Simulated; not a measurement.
## Zn4O5: geometry relaxation (part 1 of 4)

System: Zn4O5 (slab, 27 atoms in the cell).
Method: DFT PBE+D3(BJ), scalar-relativistic, plane waves, PAW, no spin polarisation.

The structure derives from an entry of the Crystallography Open Database. The input holds or restrains some coordinates. It belongs to a series of runs on one base structure; here: 1 O3 a cell, tilted, over a hollow Zn-O-Zn site.

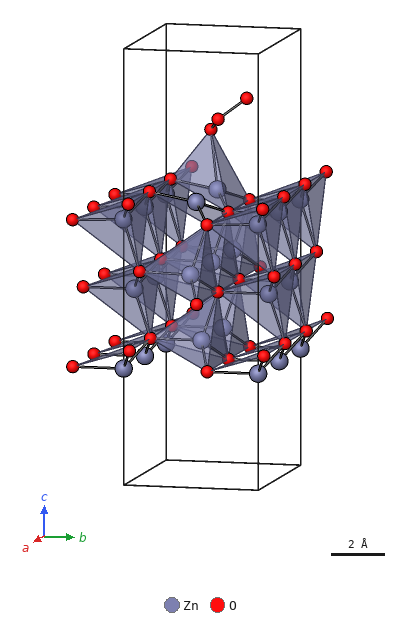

The starting structure (polyhedral view of the cell of the calculation, with the vacuum cut short, seen slightly off an axis; polyhedra are completed across the faces of the cell). An atom can appear more than once, as a periodic image.

### Input
```yaml
crystal:
  lattice:
    - [6.5094894534, 0.0, 0.0]
    - [0.0, 5.2564237873, 0.0]
    - [0.0, 0.0, 25.9473471044]
  atoms:
    - { symbol: Zn, position: [0.5, 0.9983827816, 0.3083166833] }
    - { symbol: Zn, position: [0.0, 0.9983827816, 0.3083166833] }
    - { symbol: O, position: [0.5, 0.6195172184, 0.3083166833] }
    - { symbol: O, position: [0.0, 0.6195172184, 0.3083166833] }
    - { symbol: Zn, position: [0.75, 0.4983827816, 0.3445270854] }
    - { symbol: Zn, position: [0.25, 0.4983827816, 0.3445270854] }
    - { symbol: O, position: [0.75, 0.1195172184, 0.3445270854] }
    - { symbol: O, position: [0.25, 0.1195172184, 0.3445270854] }
    - { symbol: Zn, position: [0.75, 0.9983827816, 0.4169478896] }
    - { symbol: Zn, position: [0.25, 0.9983827816, 0.4169478896] }
    - { symbol: O, position: [0.75, 0.6195172184, 0.4169478896] }
    - { symbol: O, position: [0.25, 0.6195172184, 0.4169478896] }
    - { symbol: Zn, position: [0.0, 0.4942166922, 0.4505806737] }
    - { symbol: Zn, position: [0.5, 0.4942166922, 0.4505806737] }
    - { symbol: O, position: [0.0, 0.1169774686, 0.4525326029] }
    - { symbol: O, position: [0.5, 0.1169774686, 0.4525326029] }
    - { symbol: Zn, position: [0.0, 0.99608869, 0.5288247307] }
    - { symbol: Zn, position: [0.5, 0.99608869, 0.5288247307] }
    - { symbol: O, position: [0.0, 0.6180923223, 0.5253386016] }
    - { symbol: O, position: [0.5, 0.6180923223, 0.5253386016] }
    - { symbol: Zn, position: [0.25, 0.4590729132, 0.5487509414] }
    - { symbol: Zn, position: [0.75, 0.4590729132, 0.5487509414] }
    - { symbol: O, position: [0.25, 0.110748071, 0.5612347136] }
    - { symbol: O, position: [0.75, 0.110748071, 0.5612347136] }
    - { symbol: O, position: [0.203043784, 0.66256899, 0.6830352193] }
    - { symbol: O, position: [0.2318195456, 0.4583255522, 0.6516794127] }
    - { symbol: O, position: [0.0833333333, 0.3577513085, 0.6302205715] }
basis:
  ecutwfc: 420
kpoints:
  mp_grid: { grid: [3, 3, 1] }
hamiltonian:
  xc: pbe
  dispersion: d3bj
scf:
  occupations: { method: gaussian, width: 0.05 }
output:
  forces: true
  eigenvalues: true
relax:
  adjacent_minimum: "off"
  f_tol: 0.04
  max_steps: 100
  constraints: [{ sites: [0, 1, 2, 3, 4, 5, 6, 7, 8, 9, 10, 11] }]
efield:
  axis: 3
  dipole_correction: true
  ramp_width: 0.04
```

Hardware: 4 threads of Intel Xeon (Granite Rapids), 32 GiB of memory available, shared host.

Launched with:
```bash
dft run input.yaml --threads 4 --pin off --max-ram 10240MiB --backend cpu --events-out ev --progress --plain --runs-dir out
```

### Log
```
Engine: dft, x86_64-unknown-linux-gnu
Pseudopotentials: kind: paw
Pseudopotential: Zn, paw, valence charge 12, recommended cutoff 420 eV (normal), Zn.paw
Pseudopotential: O, paw, valence charge 6, recommended cutoff 420 eV (normal), O.paw
Functional definition: PBE
  parameter kappa = 0.804
  parameter beta = 0.06672455060314922
  exchange = pbe_x(kappa = kappa, mu = beta*pi^2/3)
  correlation = pbe_c(beta = beta)
Crystal: 27 atoms, lattice volume = 887.831 Å³
Basis set: ecut = 420 eV, 17295 PW (Γ), exchange–correlation on 90×72×360 points (8 copies of the dense FFT grid, shifted against one another)
Bands: 144, of which v1, the nominal top of the filled ones, is band 117 counted from 1 (116 counted from 0)
Symmetry: 1 space group operations
Space group: P1 (ITA 1), of the structure as read, at distance tolerance 9.6e-5 Å
k-points: 5 of 9 (time reversal used)
Non-local potential: Zn, projectors of the file, l = 0: 2, l = 1: 2, l = 2: 3, l = 3: 1
Non-local potential: O, projectors of the file, l = 0: 2, l = 1: 2, l = 2: 1
PAW form: soft (Blöchl's): semilocal exchange-correlation on the pseudo side does not see the compensation charge
PAW one-centre angular grid: Zn, 590 points (default); XC on 64 Gauss nodes
PAW one-centre angular grid: O, 110 points (default); XC on 64 Gauss nodes
Initial density: superposition of atomic densities (neutral atoms: chi_scale 0, normalization atom), corrected by the library's trained network
Initial wavefunctions: pseudopotential atomic-orbital guess
Functional: x = pbe(κ = 0.804, μ = 0.2195149727645171), c = pbe(β = 0.06672455060314922)
SCF iter   1: F=—  HF=-48335.228851 eV  |F-HF|=—  |Δ(HF+E_count)|=         —  Δρ=9.60e-3  dr2=6.53e-1  ethr=1.77e-3  p=-0.381 e·Å  D=-7.77e-2 V/Å  ΔV_dip=2.02 eV  dr2_dipole=2.69e-2  V_vac-E_F(+/−)=6.65/4.63 eV  ⟨swp⟩=8.0  Hψ=3432  notcnv=0  defer=48
efield: sawtooth ramp at fractional position 0.9757 (placed from the atoms, in the widest stretch of the axis that holds none; the zero of the levels goes with the place), width 0.0400; the density the first Hamiltonian is built on has a dipole p = -0.381 e·Å; the dipole correction subtracts the counter field D = -7.77e-2 V/Å, which shifts the + side's vacuum level by +2.02 eV against the − side's; the planar-averaged density in the ramp window peaks in size at 5.9e-6 e/Å³
preconditioner: auto → Resta (q_TF=auto, 2.185 Å⁻¹)  ε∞=3.6  [insulator: Δε(μ)=0.654 eV  Ē_g=11.828 eV  σ=0.050 eV  W_gap=1.00  n_scr=152 (ndim 8)  ℏωp=19.1 eV  f_vac=0.611  D(μ)=0.00/eV (n_scr^D=0)  ε∞_Penn≈3.6  vacuum switching on, ρ_ref=1.0e-2 e/Å³]
SCF iter   2: F=—  HF=-48335.211750 eV  |F-HF|=—  |Δ(HF+E_count)|=   1.71e-2  Δρ=1.35e-2  dr2=4.04e0  ethr=2.79e-4  p=-0.274 e·Å  D=-5.58e-2 V/Å  ΔV_dip=1.45 eV  dr2_dipole=1.26e0  V_vac-E_F(+/−)=6.65/5.21 eV  ⟨swp⟩=2.8  Hψ=1440  notcnv=0  defer=113  recentre
preconditioner: auto → LDOS  [metal: Δε(μ)=0.020 eV  Ē_g=11.735 eV  σ=0.050 eV  W_gap=0.22  n_scr=152 (ndim 8)  ℏωp=19.1 eV  f_vac=0.611  D(μ)=24.54/eV (n_scr^D=152)  β→1.0]
SCF iter   3: F=—  HF=-48335.168459 eV  |F-HF|=—  |Δ(HF+E_count)|=   4.33e-2  Δρ=6.56e-3  dr2=3.58e-1  ethr=2.79e-4  p=-0.356 e·Å  D=-7.25e-2 V/Å  ΔV_dip=1.88 eV  dr2_dipole=2.65e-2  V_vac-E_F(+/−)=6.63/4.74 eV  ⟨swp⟩=2.2  Hψ=1443  notcnv=0  defer=107
SCF iter   4: F=—  HF=-48335.101841 eV  |F-HF|=—  |Δ(HF+E_count)|=   6.66e-2  Δρ=2.37e-3  dr2=1.10e-1  ethr=1.53e-4  p=-0.337 e·Å  D=-6.87e-2 V/Å  ΔV_dip=1.78 eV  dr2_dipole=3.23e-2  V_vac-E_F(+/−)=6.61/4.83 eV  ⟨swp⟩=2.0  Hψ=1226  notcnv=0  defer=107
SCF iter   5: F=—  HF=-48335.095124 eV  |F-HF|=—  |Δ(HF+E_count)|=   6.72e-3  Δρ=1.55e-3  dr2=6.01e-2  ethr=4.72e-5  p=-0.320 e·Å  D=-6.52e-2 V/Å  ΔV_dip=1.69 eV  dr2_dipole=2.03e-2  V_vac-E_F(+/−)=6.60/4.91 eV  ⟨swp⟩=1.0  Hψ=830  notcnv=0  defer=107
SCF iter   6: F=—  HF=-48335.091996 eV  |F-HF|=—  |Δ(HF+E_count)|=   3.13e-3  Δρ=9.88e-4  dr2=2.73e-2  ethr=2.57e-5  p=-0.318 e·Å  D=-6.49e-2 V/Å  ΔV_dip=1.68 eV  dr2_dipole=1.22e-2  V_vac-E_F(+/−)=6.60/4.91 eV  ⟨swp⟩=1.0  Hψ=613  notcnv=0  defer=107
SCF iter   7: F=—  HF=-48335.091829 eV  |F-HF|=—  |Δ(HF+E_count)|=   1.68e-4  Δρ=1.18e-3  dr2=3.59e-2  ethr=1.17e-5  p=-0.314 e·Å  D=-6.41e-2 V/Å  ΔV_dip=1.66 eV  dr2_dipole=1.38e-2  V_vac-E_F(+/−)=6.59/4.93 eV  ⟨swp⟩=1.0  Hψ=613  notcnv=0  defer=107
SCF iter   8: F=—  HF=-48335.089821 eV  |F-HF|=—  |Δ(HF+E_count)|=   2.01e-3  Δρ=7.18e-4  dr2=9.76e-3  ethr=1.17e-5  p=-0.306 e·Å  D=-6.24e-2 V/Å  ΔV_dip=1.62 eV  dr2_dipole=2.34e-3  V_vac-E_F(+/−)=6.59/4.97 eV  ⟨swp⟩=1.0  Hψ=613  notcnv=0  defer=107
SCF iter   9: F=—  HF=-48335.090704 eV  |F-HF|=—  |Δ(HF+E_count)|=   8.83e-4  Δρ=1.11e-3  dr2=2.50e-2  ethr=4.17e-6  p=-0.297 e·Å  D=-6.04e-2 V/Å  ΔV_dip=1.57 eV  dr2_dipole=5.20e-3  V_vac-E_F(+/−)=6.58/5.02 eV  ⟨swp⟩=2.0  Hψ=1115  notcnv=0  defer=107  recentre
SCF iter  10: F=—  HF=-48335.089812 eV  |F-HF|=—  |Δ(HF+E_count)|=   8.91e-4  Δρ=4.31e-4  dr2=5.62e-3  ethr=4.17e-6  p=-0.287 e·Å  D=-5.84e-2 V/Å  ΔV_dip=1.52 eV  dr2_dipole=2.32e-3  V_vac-E_F(+/−)=6.57/5.06 eV  ⟨swp⟩=1.0  Hψ=720  notcnv=0  defer=107
SCF iter  11: F=—  HF=-48335.089689 eV  |F-HF|=—  |Δ(HF+E_count)|=   1.23e-4  Δρ=2.87e-4  dr2=1.68e-3  ethr=2.40e-6  p=-0.294 e·Å  D=-5.99e-2 V/Å  ΔV_dip=1.55 eV  dr2_dipole=4.49e-4  V_vac-E_F(+/−)=6.58/5.03 eV  ⟨swp⟩=1.0  Hψ=786  notcnv=0  defer=107
SCF iter  12: F=—  HF=-48335.089684 eV  |F-HF|=—  |Δ(HF+E_count)|=   5.20e-6  Δρ=1.19e-4  dr2=1.24e-4  ethr=7.16e-7  p=-0.292 e·Å  D=-5.95e-2 V/Å  ΔV_dip=1.54 eV  dr2_dipole=1.06e-5  V_vac-E_F(+/−)=6.58/5.03 eV  ⟨swp⟩=1.0  Hψ=613  notcnv=0  defer=107
SCF iter  13: F=—  HF=-48335.089714 eV  |F-HF|=—  |Δ(HF+E_count)|=   2.95e-5  Δρ=8.96e-5  dr2=1.01e-4  ethr=5.32e-8  p=-0.291 e·Å  D=-5.94e-2 V/Å  ΔV_dip=1.54 eV  dr2_dipole=2.39e-5  V_vac-E_F(+/−)=6.58/5.04 eV  ⟨swp⟩=2.6  Hψ=1103  notcnv=0  defer=107
SCF iter  14: F=-48335.089764 eV  HF=-48335.089736 eV  |F-HF|=2.79e-5  |Δ(HF+E_count)|=   2.25e-5  Δρ=5.67e-5  dr2=2.25e-5  ethr=1.71e-8  p=-0.292 e·Å  D=-5.95e-2 V/Å  ΔV_dip=1.54 eV  dr2_dipole=8.24e-8  V_vac-E_F(+/−)=6.58/5.03 eV  ⟨swp⟩=20.0  Hψ=4193  notcnv=0
SCF 1 converged in 14 iterations: F = -48335.089764 eV  dr2 = 2.25e-5
  greatest PAW one-centre occupation: 0.988 electrons in one spin orbital (limit 2), on the Zn atom at site 1 (counted from 0), in its partial waves of l = 2
relax step   1: F+E_penalty+E_count = -48335.08976412 eV  Δ(F+E_penalty+E_count) = +0.000e0 eV  max|allowed force component| = 2.313e0 eV/Å  Δτ_max = 0.0000 Å  (14 SCF iters, dr2 threshold 4.00e-5 eV, accepted)
Initial density: handed on by an earlier stage of this run
Initial wavefunctions: those handed on with the density
iter 1 solved again at ethr=4.38e-4 eV; its pass at ethr=3.10e-3 eV (dr2=1.03e0 eV) is discarded
SCF iter   1: F=—  HF=-48335.502551 eV  |F-HF|=—  |Δ(HF+E_count)|=         —  Δρ=1.88e-2  dr2=1.02e0  ethr=4.38e-4  p=-0.292 e·Å  D=-5.95e-2 V/Å  ΔV_dip=1.54 eV  dr2_dipole=7.43e-3  V_vac-E_F(+/−)=6.60/5.06 eV  ⟨swp⟩=1.0  Hψ=2752  notcnv=0  defer=56
efield: sawtooth ramp at fractional position 0.9757 (handed on by an earlier solve), width 0.0400; the density the first Hamiltonian is built on has a dipole p = -0.292 e·Å; the dipole correction subtracts the counter field D = -5.95e-2 V/Å, which shifts the + side's vacuum level by +1.54 eV against the − side's; the planar-averaged density in the ramp window peaks in size at 5.9e-6 e/Å³
preconditioner: auto → LDOS  [insulator: Δε(μ)=0.077 eV  Ē_g=11.774 eV  σ=0.050 eV  W_gap=0.63  n_scr=152 (ndim 8)  ℏωp=19.1 eV  f_vac=0.611  D(μ)=6.82/eV (n_scr^D=18)  ε∞_Penn≈3.6  β→1.0]
SCF iter   2: F=—  HF=-48335.384029 eV  |F-HF|=—  |Δ(HF+E_count)|=   1.19e-1  Δρ=6.85e-3  dr2=2.47e-1  ethr=4.37e-4  p=-0.293 e·Å  D=-5.98e-2 V/Å  ΔV_dip=1.55 eV  dr2_dipole=1.31e-2  V_vac-E_F(+/−)=6.57/5.02 eV  ⟨swp⟩=2.0  Hψ=1226  notcnv=0  defer=56
SCF iter   3: F=—  HF=-48335.380560 eV  |F-HF|=—  |Δ(HF+E_count)|=   3.47e-3  Δρ=2.64e-3  dr2=5.15e-2  ethr=1.05e-4  p=-0.285 e·Å  D=-5.81e-2 V/Å  ΔV_dip=1.51 eV  dr2_dipole=9.86e-4  V_vac-E_F(+/−)=6.54/5.03 eV  ⟨swp⟩=2.0  Hψ=1443  notcnv=0  defer=106
SCF iter   4: F=—  HF=-48335.396551 eV  |F-HF|=—  |Δ(HF+E_count)|=   1.60e-2  Δρ=1.70e-3  dr2=2.53e-2  ethr=2.20e-5  p=-0.284 e·Å  D=-5.78e-2 V/Å  ΔV_dip=1.50 eV  dr2_dipole=4.44e-4  V_vac-E_F(+/−)=6.54/5.04 eV  ⟨swp⟩=2.0  Hψ=1219  notcnv=0  defer=106
SCF iter   5: F=—  HF=-48335.398774 eV  |F-HF|=—  |Δ(HF+E_count)|=   2.22e-3  Δρ=7.92e-4  dr2=5.48e-3  ethr=1.08e-5  p=-0.284 e·Å  D=-5.78e-2 V/Å  ΔV_dip=1.50 eV  dr2_dipole=2.97e-4  V_vac-E_F(+/−)=6.53/5.03 eV  ⟨swp⟩=2.0  Hψ=1130  notcnv=0  defer=106
SCF iter   6: F=—  HF=-48335.400729 eV  |F-HF|=—  |Δ(HF+E_count)|=   1.96e-3  Δρ=3.18e-4  dr2=7.34e-4  ethr=2.34e-6  p=-0.281 e·Å  D=-5.72e-2 V/Å  ΔV_dip=1.48 eV  dr2_dipole=9.72e-6  V_vac-E_F(+/−)=6.53/5.04 eV  ⟨swp⟩=2.0  Hψ=1060  notcnv=0  defer=106
SCF iter   7: F=—  HF=-48335.400801 eV  |F-HF|=—  |Δ(HF+E_count)|=   7.19e-5  Δρ=1.70e-4  dr2=2.16e-4  ethr=3.14e-7  p=-0.282 e·Å  D=-5.75e-2 V/Å  ΔV_dip=1.49 eV  dr2_dipole=5.96e-7  V_vac-E_F(+/−)=6.53/5.04 eV  ⟨swp⟩=2.0  Hψ=1035  notcnv=0  defer=106
SCF iter   8: F=—  HF=-48335.400932 eV  |F-HF|=—  |Δ(HF+E_count)|=   1.31e-4  Δρ=1.41e-4  dr2=1.41e-4  ethr=9.23e-8  p=-0.281 e·Å  D=-5.73e-2 V/Å  ΔV_dip=1.49 eV  dr2_dipole=2.91e-6  V_vac-E_F(+/−)=6.53/5.04 eV  ⟨swp⟩=2.0  Hψ=1030  notcnv=0  defer=106
SCF iter   9: F=—  HF=-48335.400992 eV  |F-HF|=—  |Δ(HF+E_count)|=   6.08e-5  Δρ=1.11e-4  dr2=8.52e-5  ethr=4.27e-8  p=-0.282 e·Å  D=-5.74e-2 V/Å  ΔV_dip=1.49 eV  dr2_dipole=1.20e-7  V_vac-E_F(+/−)=6.53/5.04 eV  ⟨swp⟩=17.4  Hψ=3761  notcnv=0
SCF iter  10: F=-48335.401073 eV  HF=-48335.401033 eV  |F-HF|=3.97e-5  |Δ(HF+E_count)|=   4.05e-5  Δρ=8.05e-5  dr2=4.47e-5  ethr=3.64e-8  p=-0.281 e·Å  D=-5.73e-2 V/Å  ΔV_dip=1.49 eV  dr2_dipole=4.44e-8  V_vac-E_F(+/−)=6.53/5.04 eV  ⟨swp⟩=10.6  Hψ=2646  notcnv=0
SCF 2 converged in 10 iterations: F = -48335.401073 eV  dr2 = 4.47e-5
relax step   2: F+E_penalty+E_count = -48335.40107271 eV  Δ(F+E_penalty+E_count) = -3.113e-1 eV  max|allowed force component| = 1.851e0 eV/Å  Δτ_max = 0.1949 Å  (10 SCF iters, dr2 threshold 1.00e-4 eV, accepted)
[... from here on the SCF iterations and repeated set-up lines of each step are left out, up to the last step ...]
SCF 3 converged in 8 iterations: F = -48335.528075 eV  dr2 = 4.51e-5
relax step   3: F+E_penalty+E_count = -48335.52807455 eV  Δ(F+E_penalty+E_count) = -1.270e-1 eV  max|allowed force component| = 1.647e0 eV/Å  Δτ_max = 0.2000 Å  (8 SCF iters, dr2 threshold 1.00e-4 eV, accepted)
SCF 4 converged in 10 iterations: F = -48335.618134 eV  dr2 = 5.57e-5
relax step   4: F+E_penalty+E_count = -48335.61813359 eV  Δ(F+E_penalty+E_count) = -9.006e-2 eV  max|allowed force component| = 1.631e0 eV/Å  Δτ_max = 0.1949 Å  (10 SCF iters, dr2 threshold 1.00e-4 eV, accepted)
SCF 5 converged in 14 iterations: F = -48335.711625 eV  dr2 = 3.96e-7
relax step   5: F+E_penalty+E_count = -48335.71162517 eV  Δ(F+E_penalty+E_count) = -9.349e-2 eV  max|allowed force component| = 4.758e-1 eV/Å  Δτ_max = 0.2000 Å  (14 SCF iters, dr2 threshold 1.00e-4 eV, accepted)
SCF 6 converged in 14 iterations: F = -48335.754364 eV  dr2 = 1.29e-5
relax step   6: F+E_penalty+E_count = -48335.75436360 eV  Δ(F+E_penalty+E_count) = -4.274e-2 eV  max|allowed force component| = 2.604e-1 eV/Å  Δτ_max = 0.1550 Å  (14 SCF iters, dr2 threshold 1.93e-5 eV, accepted)
SCF 7 converged in 16 iterations: F = -48335.782430 eV  dr2 = 3.23e-6
relax step   7: F+E_penalty+E_count = -48335.78242962 eV  Δ(F+E_penalty+E_count) = -2.807e-2 eV  max|allowed force component| = 6.166e-1 eV/Å  Δτ_max = 0.1938 Å  (16 SCF iters, dr2 threshold 5.77e-6 eV, accepted)
SCF 8 converged in 10 iterations: F = -48335.811094 eV  dr2 = 9.05e-5
relax step   8: F+E_penalty+E_count = -48335.81109355 eV  Δ(F+E_penalty+E_count) = -2.866e-2 eV  max|allowed force component| = 1.118e0 eV/Å  Δτ_max = 0.1952 Å  (10 SCF iters, dr2 threshold 1.00e-4 eV, accepted)
SCF 9 converged in 14 iterations: F = -48335.856525 eV  dr2 = 4.08e-5
relax step   9: F+E_penalty+E_count = -48335.85652462 eV  Δ(F+E_penalty+E_count) = -4.543e-2 eV  max|allowed force component| = 1.289e0 eV/Å  Δτ_max = 0.1950 Å  (14 SCF iters, dr2 threshold 1.00e-4 eV, accepted)
SCF 10 converged in 11 iterations: F = -48335.918200 eV  dr2 = 3.74e-5
relax step  10: F+E_penalty+E_count = -48335.91819953 eV  Δ(F+E_penalty+E_count) = -6.167e-2 eV  max|allowed force component| = 1.137e0 eV/Å  Δτ_max = 0.1947 Å  (11 SCF iters, dr2 threshold 1.00e-4 eV, accepted)
SCF 11 converged in 15 iterations: F = -48335.965565 eV  dr2 = 1.19e-5
relax step  11: F+E_penalty+E_count = -48335.96556516 eV  Δ(F+E_penalty+E_count) = -4.737e-2 eV  max|allowed force component| = 8.777e-1 eV/Å  Δτ_max = 0.2000 Å  (15 SCF iters, dr2 threshold 1.00e-4 eV, accepted)
SCF 12 converged in 13 iterations: F = -48336.024037 eV  dr2 = 7.47e-5
relax step  12: F+E_penalty+E_count = -48336.02403688 eV  Δ(F+E_penalty+E_count) = -5.847e-2 eV  max|allowed force component| = 6.826e-1 eV/Å  Δτ_max = 0.1947 Å  (13 SCF iters, dr2 threshold 1.00e-4 eV, accepted)
SCF 13 converged in 15 iterations: F = -48336.074617 eV  dr2 = 2.99e-5
relax step  13: F+E_penalty+E_count = -48336.07461694 eV  Δ(F+E_penalty+E_count) = -5.058e-2 eV  max|allowed force component| = 5.732e-1 eV/Å  Δτ_max = 0.2000 Å  (15 SCF iters, dr2 threshold 1.00e-4 eV, accepted)
SCF 14 converged in 15 iterations: F = -48336.117267 eV  dr2 = 1.45e-5
relax step  14: F+E_penalty+E_count = -48336.11726685 eV  Δ(F+E_penalty+E_count) = -4.265e-2 eV  max|allowed force component| = 8.611e-1 eV/Å  Δτ_max = 0.1938 Å  (15 SCF iters, dr2 threshold 1.00e-4 eV, accepted)
SCF 15 converged in 15 iterations: F = -48336.165394 eV  dr2 = 4.05e-6
relax step  15: F+E_penalty+E_count = -48336.16539382 eV  Δ(F+E_penalty+E_count) = -4.813e-2 eV  max|allowed force component| = 4.242e-1 eV/Å  Δτ_max = 0.2000 Å  (15 SCF iters, dr2 threshold 1.00e-4 eV, accepted)
SCF 16 converged in 13 iterations: F = -48336.202104 eV  dr2 = 3.09e-5
relax step  16: F+E_penalty+E_count = -48336.20210447 eV  Δ(F+E_penalty+E_count) = -3.671e-2 eV  max|allowed force component| = 2.655e-1 eV/Å  Δτ_max = 0.1923 Å  (13 SCF iters, dr2 threshold 4.37e-5 eV, accepted)
SCF 17 converged in 11 iterations: F = -48336.240999 eV  dr2 = 6.52e-6
relax step  17: F+E_penalty+E_count = -48336.24099938 eV  Δ(F+E_penalty+E_count) = -3.889e-2 eV  max|allowed force component| = 2.572e-1 eV/Å  Δτ_max = 0.1952 Å  (11 SCF iters, dr2 threshold 1.71e-5 eV, accepted)
SCF 18 converged in 9 iterations: F = -48336.280900 eV  dr2 = 5.19e-6
relax step  18: F+E_penalty+E_count = -48336.28089973 eV  Δ(F+E_penalty+E_count) = -3.990e-2 eV  max|allowed force component| = 2.509e-1 eV/Å  Δτ_max = 0.1908 Å  (9 SCF iters, dr2 threshold 2.59e-5 eV, accepted)
SCF 19 converged in 8 iterations: F = -48336.319114 eV  dr2 = 3.69e-5
relax step  19: F+E_penalty+E_count = -48336.31911392 eV  Δ(F+E_penalty+E_count) = -3.821e-2 eV  max|allowed force component| = 2.939e-1 eV/Å  Δτ_max = 0.1955 Å  (8 SCF iters, dr2 threshold 5.90e-5 eV, accepted)
SCF 20 converged in 7 iterations: F = -48336.329101 eV  dr2 = 4.73e-5
```

The PBE+D3(BJ) relaxation behind this (27 atoms in its input) took 5.2 min of wall time on 4 threads of Intel Xeon 6975P-C (Granite Rapids). The machine was shared with other jobs. The program was a development build.
